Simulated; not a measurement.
System: CsH (Pm-3m), space group Pm-3m.

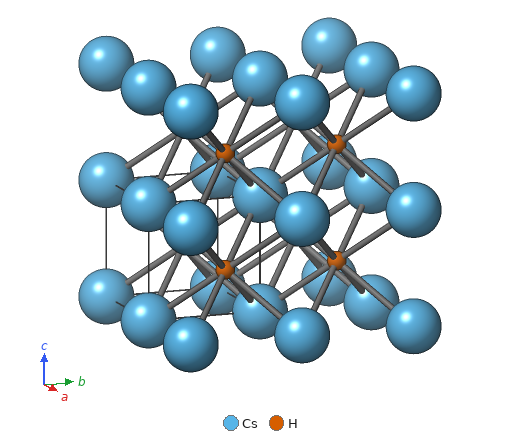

The structure (caesium blue, hydrogen orange). 2×2×2 cells are drawn. Some periodic images of atoms are drawn too.

```
Cs H
1.0
     3.63860    0.00000    0.00000
     0.00000    3.63860    0.00000
     0.00000    0.00000    3.63860
Cs H
1 1
Direct
  0.00000 0.00000 0.00000
  0.50000 0.50000 0.50000
```

Level of theory: DFT LDA, scalar-relativistic, plane waves, PAW. Run with cutoff 420 eV, 8×8×8 k-mesh, fixed occupations. With the field response the log warns that the k mesh is coarse for the force constants too, so the frequencies may not be converged. Spin-orbit coupling is left out, which can matter for the heavy elements here.

Q: Predict the Born charge (rows field, columns displacement).

Neutrality makes the Born charges add up to zero. The most electronegative element, H, alone carries negative charge. Mean Born charge (rows field, columns displacement): Cs1 1.16, H2 -1.16 e.

Born charge (rows field, columns displacement) (e), principal values of the symmetric part by kind of site:

```
atom  atoms with these values    low  middle   high   mean
 Cs1                        1   1.16    1.16   1.16   1.16
  H2                        1  -1.16   -1.16  -1.16  -1.16
```

In full for Cs1:

```
1.16 0.00 0.00
0.00 1.16 0.00
0.00 0.00 1.16
```

The run (DFPT phonons, LDA, CsH, 2 atoms, k-mesh 8×8×8, cutoff 420 eV) took 3.5 s on 4 threads of Intel Xeon 6975P-C (Granite Rapids), shared host.

[Logs are printed without paths, hosts, clocks, repeated set-up lines and the standing remarks that a program may print on its own settings, such as how far it seeks lower states.]

[Hosts, paths, dates, database ids (printed as entryN), source tags and the programs' standing remarks are cut or masked in the printed files.]
